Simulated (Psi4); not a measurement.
# H2 (SMILES [H][H]): HF/def2-QZVPD (sweep point 6)

What is the vertical electron affinity of H2 at HF/def2-QZVPD (sweep point 6)? 

Program for the calculation: Psi4 1.11.

**Experimental background.**

H₂ is two protons held by a single σ bond made of one electron pair, and its light nuclei make zero-point motion and isotopic mass matter in almost every measured energy. Coulomb explosion imaging of a supersonic jet gives an equilibrium distance of 1.34 a.u., from a Morse fit to the measured potential [9]. This is unusually short against the accepted value of about 1.4 a.u. and is a poor test of a calculated bond length.

The strength of the bond has been measured very precisely in D₂. Laser spectroscopy of a supersonic beam gives an adiabatic ionization energy of 124745.39374 ± 0.00003 cm⁻¹ between rovibrational ground levels, and a thermochemical cycle then gives D₀ = 36748.36228 ± 0.00003 cm⁻¹ for the centroid of the N = 0 level [5]. The static well depth of D₂ is greater than D₀ by the zero-point energy, roughly 0.19 eV. The static adiabatic ionization energy lies above the measured one by roughly 0.09 eV, because the ion is more weakly bound and has less zero-point energy.

Rotation of H₂ appears in the Raman spectrum of para-enriched gas at about 3 bar and room temperature, with lines at 355 (J = 0→2), 586 (1→3), 812 (2→4) and 1032 cm⁻¹ (3→5) [6]. High in the ground-state well, the v = 11 levels of H₂ with J = 1, 3, 4 and 5 lie at 32937.7554 ± 0.0016, 33186.4791 ± 0.0016, 33380.1025 ± 0.0033 and 33615.5371 ± 0.0018 cm⁻¹ above v = 0, J = 0; they were extracted from two-photon EF–X transitions using known EF level energies [7]. They test the anharmonic part of the potential, not a harmonic frequency.

Electronic excitation weakens the bond. In VUV absorption of D₂, the B state has its v = 0 and v = 1 levels (J = 0) at 90633.47 and 91575.79 cm⁻¹ above the ground level, each ± 0.03 cm⁻¹ [4], a much smaller vibrational spacing than in the ground state. The C ¹Πᵤ⁻ level with v = 0, J = 1 lies at 99424.672 ± 0.006 cm⁻¹, an earlier laser value quoted in [4]. The Q(1) line of the D–X (0,0) band of D₂ is at 113162.66 ± 0.06 cm⁻¹ [8].

Electron energy loss shows broader envelopes. Fits averaged over beam energies of 14–25 keV put the main excitation peak at 12.67 ± 0.02 eV in H₂ and 12.80 ± 0.04 eV in D₂, for gas at about 30 K [2]. A fit with three excitation peaks at 18.6 keV, on gas with 96 % D₂, gives 11.793 ± 0.020, 12.730 ± 0.005 and 14.875 ± 0.011 eV [3]. The two D₂ values near 12.8 eV are not the same quantity: the first is the only excitation peak in its fit, the second is one of three.

The closed shell interacts only weakly with rare gases. At room temperature, the second virial coefficient of the deuteron shielding of dilute D₂, after subtraction of an estimated bulk susceptibility term, is −0.55 ± 0.20 in He, 0.27 ± 0.09 in Ne and −3.78 ± 0.62 ppm mL/mol in Ar [1]. The Ne value is a small difference of two large terms and is opposite in sign to the calculated −0.38 ppm mL/mol, so its sign is not secure.

Sources

[1] "Weak intermolecular interactions in gas-phase NMR" (2011, arXiv:1107.5261)
[2] "Electron scattering on hydrogen and deuterium molecules at 14-25 keV by the "Troitsk nu-mass" experiment" (2016, arXiv:1603.04243)
[3] "Precision measurement of the electron energy-loss function in tritium and deuterium gas for the KATRIN experiment" (2021, arXiv:2105.06930)
[4] "VUV Fourier-transform absorption study of the Lyman and Werner bands in D2" (2012, arXiv:1204.3024)
[5] "Improved Ionization and Dissociation Energies of the Deuterium Molecule" (2022, arXiv:2202.00532)
[6] "Reconversion of Parahydrogen Gas in Surfactant-Coated Glass NMR Tubes" (2023, doi:10.3390/molecules28052329)
[7] "Precision measurements and test of molecular theory in highly excited vibrational states of H2 (v = 11)" (2016, doi:10.1007/s00340-016-6570-1)
[8] "VUV Spectroscopic Study of the D^1\Pi State of Molecular Deuterium" (2013, arXiv:1301.0415)
[9] "Determination of the He-He, Ne-Ne, Ar-Ar, and H$_{2}$ interaction potential by wave function imaging" (2018, arXiv:1802.02787)

The runs below aren't set against these values.

## 1. The structure to begin with

The species is H2 (2 atoms), meant as a singlet with charge 0. SMILES: `[H][H]`. The coordinates come from a PBE0-D4/def2-TZVP relaxation.

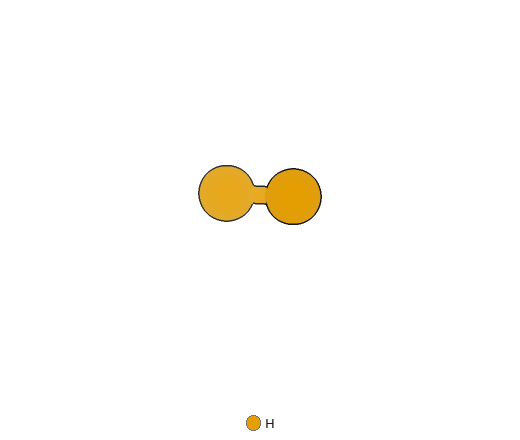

The structure, seen from a chosen angle (hydrogen amber).

## 2. A single-point energy at HF/def2-QZVPD (sweep point 6)

calc.in reads:

```
memory 1.6 GB

molecule {
  0 1
  H      0.60338955    -0.18746083     0.31274967
  H     -0.60338955     0.18746083    -0.31274967
  units au
  symmetry c1
}

set {
  basis    def2-QZVPD
  puream   true
  scf_type pk
}

e_tot, wfn = energy('scf', return_wfn=True)
```

On the command line:

```bash
$ psi4 calc.in calc.out -n 1
```

calc.out:

```text
[...]
  Running in c1 symmetry.
[...]
  Nuclear repulsion =    0.709214244738328
[...]
  Multiplicity = 1
[...]
  Nalpha       = 1
  Nbeta        = 1
[...]
    Number of basis functions: 66
[...]
   @RHF iter   1:    -1.13023606746299   -2.90523e-01   7.23207e-04 DIIS/ADIIS
[...]
   @RHF iter   4:    -1.13349029047500   -9.46316e-07   6.58962e-07 DIIS
[...]
    Orbital Energies [Eh]
    ---------------------
    Doubly Occupied:
       1A     -0.593008
    Virtual:
       2A      0.128060     3A      0.169126     4A      0.172865
       5A      0.172865     6A      0.268922     7A      0.268922
       8A      0.305542     9A      0.345056    10A      0.464181
      11A      0.710903    12A      0.710903    13A      0.864437
      14A      0.988689    15A      0.988689    16A      1.041960
      17A      1.176193    18A      1.713149    19A      1.941114
      20A      1.941114    21A      2.332916    22A      2.332916
      23A      2.502220    24A      2.527212    25A      2.527212
[...]
  @RHF Final Energy:    -1.13349029047500
   => Energetics <=
    Nuclear Repulsion Energy =              0.7092142447383283
    One-Electron Energy =                  -2.4993972984788702
    Two-Electron Energy =                   0.6566927632655435
    Total Energy =                         -1.1334902904749984
[...]
 Multipole Moments:
 ------------------------------------------------------------------------------------
     Multipole            Electronic (a.u.)      Nuclear  (a.u.)        Total (a.u.)
 ------------------------------------------------------------------------------------
 L = 1.  Multiply by 2.5417464519 to convert [e a0] to [Debye]
 Dipole X            :         -0.0000000            0.0000000           -0.0000000
 Dipole Y            :          0.0000000            0.0000000            0.0000000
 Dipole Z            :          0.0000000            0.0000000            0.0000000
 Magnitude           :                                                    0.0000000
[...]
```

Run time: 2 s. Hardware: 1 thread of Intel Xeon Platinum 8259CL at 2.50GHz (Skylake/Cascade Lake), shared host; peak memory 0.22 GiB.

## 3. The doublet anion at the same level

input.inp reads:

```
memory 1.6 GB

molecule m {
  -1 2
  H      0.60338955    -0.18746083     0.31274967
  H     -0.60338955     0.18746083    -0.31274967
  units bohr
  symmetry c1
}

set basis def2-QZVPD
set reference uhf
set puream true
set scf_type pk
set maxiter 150

e_tot, wfn = energy('hf', return_wfn=True)
```

On the command line:

```bash
$ psi4 -i input.inp -o input.out -n 1
```

input.out:

```text
[...]
  Running in c1 symmetry.
[...]
  Nuclear repulsion =    0.709214244738328
[...]
  Multiplicity = 2
[...]
  Nalpha       = 2
  Nbeta        = 1
[...]
    Number of basis functions: 66
[...]
   @UHF iter   1:    -0.99609661017014   -1.56383e-01   1.16499e-03 ADIIS/DIIS
[...]
   @UHF iter   6:    -1.00858579008742   -1.11196e-07   4.63495e-07 DIIS
[...]
   @S^2 Observed:                7.556920426E-01
[...]
    Orbital Energies [Eh]
    ---------------------
    Alpha Occupied:
       1A     -0.337180     2A      0.121073
    Alpha Virtual:
       3A      0.331953     4A      0.369196     5A      0.369196
       6A      0.440226     7A      0.440226     8A      0.502332
       9A      0.522174    10A      0.675429    11A      0.949663
      12A      0.949663    13A      1.103364    14A      1.224298
      15A      1.224298    16A      1.273614    17A      1.414394
      18A      1.974781    19A      2.198753    20A      2.198753
      21A      2.590833    22A      2.590833    23A      2.769038
      24A      2.787186    25A      2.787186    26A      2.812037
[...]
  @UHF Final Energy:    -1.00858579008742
   => Energetics <=
    Nuclear Repulsion Energy =              0.7092142447383283
    One-Electron Energy =                  -2.8924081255770480
    Two-Electron Energy =                   1.1746080907513019
    Total Energy =                         -1.0085857900874176
  UHF NO Occupations:
  HONO-1 :    1  A 1.9971499
  HONO-0 :    2  A 1.0000000
[...]
 Multipole Moments:
 ------------------------------------------------------------------------------------
     Multipole            Electronic (a.u.)      Nuclear  (a.u.)        Total (a.u.)
 ------------------------------------------------------------------------------------
 L = 1.  Multiply by 2.5417464519 to convert [e a0] to [Debye]
 Dipole X            :          0.0000000            0.0000000            0.0000000
 Dipole Y            :          0.0000000            0.0000000            0.0000000
 Dipole Z            :         -0.0000000            0.0000000           -0.0000000
 Magnitude           :                                                    0.0000000
[...]
```

Run time: 2.2 s. Hardware: 1 thread of Intel Xeon Platinum 8259CL at 2.50GHz (Skylake/Cascade Lake), shared host; peak memory 0.22 GiB.

## 4. Summary of results

Level: HF/def2-QZVPD (sweep point 6).

| quantity | value |
| --- | --- |
| singlet H2: total energy | -1.13349 Eh |
| singlet H2: dipole moment | 0.00 D |
| singlet H2: HOMO energy | -16.14 eV |
| singlet H2: LUMO energy | 3.48 eV |
| singlet H2: HOMO–LUMO gap | 19.62 eV |
| doublet anion: total energy | -1.00859 Eh |
| doublet anion: HOMO energy (highest over α and β) | 3.29 eV |
| doublet anion: LUMO energy (lowest over α and β) | 9.03 eV |
| doublet anion: ⟨S²⟩ | 0.756 |
| vertical electron affinity (to the doublet anion) | -3.399 eV |

The anion lies 3.40 eV (78 kcal/mol) above the neutral: the electron isn't bound at this level, and such a value depends on the basis. Hartree–Fock misses the correlation that binds many anions. The HOMO (doublet anion) lies at positive energy, 3.29 eV: the electron is unbound at this level or held by a compact basis; values depend on the basis.
